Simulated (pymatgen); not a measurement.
# LiAl₃ seen with X-rays and with neutrons

LiAl₃, cubic, space group Pm3̄m (No. 221), with a = 3.996 Å (computed by DFT). The two patterns below are simulations from the same structure, for Cu Kα radiation (1.5418 Å) and neutrons of 1.622 Å (without magnetic scattering). The axis Q = 4π sin θ/λ doesn’t depend on the wavelength, so lines of the same planes stand at the same place.

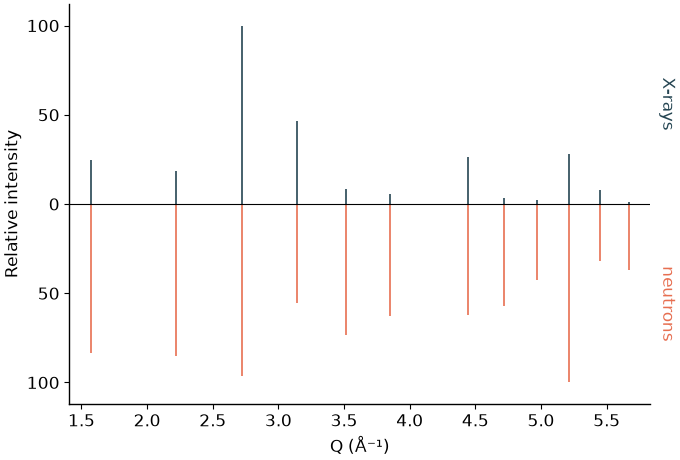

In the range that both cover, (111) (d = 2.307 Å) is the strongest line with X-rays and (311) (d = 1.205 Å) with neutrons. (311) goes from 28 % with X-rays to 100 % with neutrons. X-rays scatter from electrons, so Al with 13 of them outweighs Li with 3, and the atoms' scattering falls off towards high Q. Neutrons scatter from nuclei, without such a fall-off, and with scattering lengths that have nothing to do with the number of electrons: 3.4 fm for Al and −1.9 fm for Li. The negative sign of Li means a phase opposite to that of the other nuclei. The X-ray pattern was computed with B factors of 1.0 to 1.3 Å², the neutron pattern with the atoms at rest. Both patterns are scaled to their strongest line in the range shown; lines under about 0.5 % are missing. The run says nothing on whether this crystal structure is the stable one.

Wall times of the underlying runs (pymatgen, LiAl3), all on 1 thread of Arm Neoverse V2, shared host:

| run | wall time |
| --- | --- |
| X-ray powder pattern | 1.4 s |
| neutron powder pattern | 1.3 s |
